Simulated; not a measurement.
# Run report: WS2O2 (charge −2), single-point calculation

WS2O2, charge −2, computed with RKS BLYP-D4/def2-TZVPD.

The geometry comes from this level: PBE-D4/def2-SVPD.

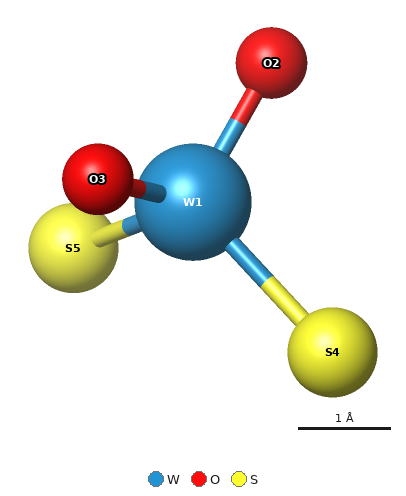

Fig. 1: The structure as given in the input (ball-and-stick view, seen at a tilt; atoms are numbered from 1 in the order of the input). Sticks mark near contacts. Bond lengths as drawn: O–W 1.78 Å and S–W 2.29 Å.

The input:
```yaml
crystal:
  periodic: [false, false, false]
  atoms:
    - {symbol: W, position_ang: [0.072508, -0.000271, 0.050645]}
    - {symbol: O, position_ang: [0.113942, -0.016097, 1.825113]}
    - {symbol: O, position_ang: [1.752773, 0.007712, -0.521498]}
    - {symbol: S, position_ang: [-0.972880, 1.911467, -0.660377]}
    - {symbol: S, position_ang: [-0.966344, -1.902811, -0.693883]}
basis:
  gaussian: {orbitals: def2-TZVPD, initial_orbitals: start.molden}
total_charge: -2
hamiltonian: {xc: {name: BLYP}, dispersion: d4}
scf: {omitted_lower_state_checks: [starts]}
output: {orbitals: {seedname: orbitals}}
```

Run as:
```bash
dft run in.yaml --threads 4 --pin off --events-out ev --progress --plain --max-ram 3916MiB
```

Log:
```
Functional definition: BLYP
  name "BLYP"
  cite "Becke, Phys. Rev. A 38, 3098 (1988) doi:10.1103/PhysRevA.38.3098"
  cite "Lee, Yang & Parr, Phys. Rev. B 37, 785 (1988) doi:10.1103/PhysRevB.37.785"
  parameter beta = 0.0042
  parameter a = 0.04918
  parameter b = 0.132
  parameter c = 0.2533
  parameter d = 0.349
  exchange = b88_x(beta = beta)
  correlation = lyp_c(a = a, b = b, c = c, d = d)
these checks for a lower state are left out or cut short: starts
1300 factors; their error is unknown
mean field evaluation 1: about -27599.1456 eV, gradient 1.8e1 eV
mean field evaluation 2: about -27599.4768 eV, gradient 3.8e-1 eV
mean field evaluation 4: about -27599.4615 eV, gradient 8.2e-2 eV
mean field -27599.46153123 eV, -1014.2615036859 hartree, gradient 4.1e-5 eV, S^2 0.000000; 0 other end points of the search recorded, 0 dependent functions left out
reference -27599.46183793 eV, -1014.2615149569 hartree; 32, 32 occupied and 183, 183 virtual orbitals, 1300 factors
Total energy: -27599.96379159 eV, -1014.2799614137 hartree
Checks for a lower state left out: starts
```

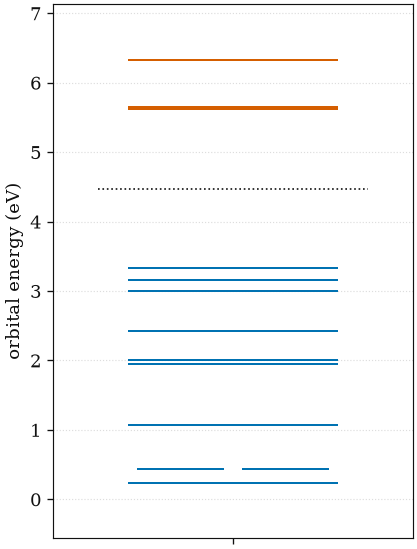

Fig. 2: Orbital energies near the frontier; the dotted line parts filled from empty levels, and levels within 0.02 eV of each other stand side by side. Highest filled 3.33 eV, lowest empty 5.62 eV, 2.29 eV apart.

Summary:

```tsv
quantity	value
outcome	converged
total energy	−27599.9638 eV
mean-field energy	−27599.4618 eV
dispersion energy	−0.5020 eV
SCF solution under orbital rotations	stable
HOMO	3.33 eV
LUMO	5.62 eV
hardware	4 threads of Arm Neoverse V1, 95 GiB of memory available, shared host
wall time	3.4 s (CPU time 13 s)
peak memory	0.32 GiB
```

Remarks:

A multiply charged ion in the gas phase: its levels are not those in solution or in a crystal. The highest filled orbital lies above zero: either the extra electron isn't bound at this level, or the self-interaction error of the functional lifts the level.
